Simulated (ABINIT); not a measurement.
ZrO2 (Fm-3m): refractive index against wavelength

The refractive index of ZrO2 (Fm-3m) below the direct gap (3.82 eV on the mesh) is read from one computed spectrum, n = √(Re ε).

The structure is cubic, space group Fm-3m (No. 225). Conventional cell: a = 5.070 Å, b = 5.070 Å, c = 5.070 Å, α = 90.00°, β = 90.00°, γ = 90.00°. Zr on site a is surrounded by 8 O at 2.20 Å. O on site c has 4 Zr at 2.20 Å as nearest neighbours.

Method: ABINIT 10.8.3, LDA, independent particles, k-mesh 11×11×11, Lorentzian half width 0.04 eV.

Launch of the response step: `optic optic.abi`. The run took 52 s, its band step included, on 4 threads of Arm Neoverse V2 (shared host).

| wavelength (nm) | photon energy E (eV) | n |
| --- | --- | --- |
| 1550 | 0.800 | 2.4349 |
| 1310 | 0.946 | 2.4403 |
| 1064 | 1.165 | 2.4501 |
| 850 | 1.459 | 2.4670 |
| 700 | 1.771 | 2.4904 |
| 633 | 1.959 | 2.5076 |
| 532 | 2.331 | ? |

In the single-oscillator model n² − 1 = E₀E_d/(E₀² − E²), so 1/(n² − 1) = E₀/E_d − E²/(E₀E_d) is linear in E².

Working, on the rows shown:

| x = E² (eV²) | y = 1/(n² − 1) |
| --- | --- |
| 0.639837 | 0.202892 |
| 0.895757 | 0.201814 |
| 1.35784 | 0.19988 |
| 2.12762 | 0.196615 |
| 3.13716 | 0.19223 |
| 3.83641 | 0.189105 |

Means: x̄ = 1.9991, ȳ = 0.19709. Σ(x − x̄)(y − ȳ) = -0.03515, Σ(x − x̄)² = 8.164. Slope = -0.03515 / 8.164 = -0.004306; intercept = ȳ − slope · x̄ = 0.2057. Turned back into n, the line misses the rows shown by at most 0.00041.

Problem. What does the fit predict for the withheld row, and how well does it do?

Solution. At x = 5.4314 the line gives y = 0.18231, that is 2.5466. The run gave 2.5500, so the extrapolation is off by 0.0034, 3 % of the range in the table.

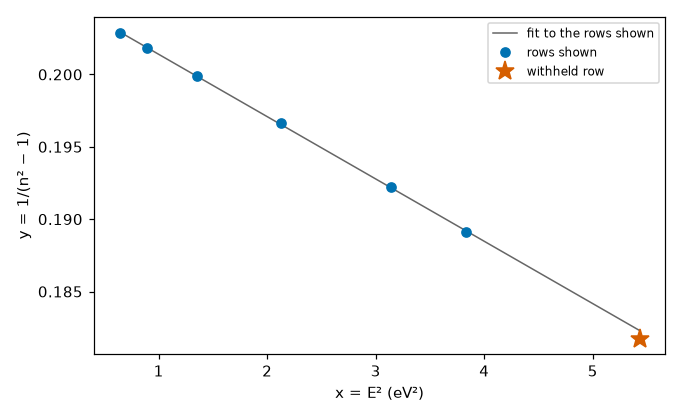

Refitted with all rows, the slope is -0.004398 and the intercept 0.20585. These give E₀ = √(intercept/−slope) = 6.84 eV and E_d = E₀/intercept = 33.2 eV; E₀ is 1.8 times the direct gap. The electronic limit at long wavelengths, without lattice vibrations, is n = √(1 + 1/intercept) = 2.420. The cell comes from an older database entry, whose edges can be off by a per cent or so. Excitons are left out and so are local fields; LDA gaps are as a rule too small. The values come from a sum over the points of one k-mesh and carry its error, which grows as the direct gap shrinks. Spin-orbit coupling is left out.
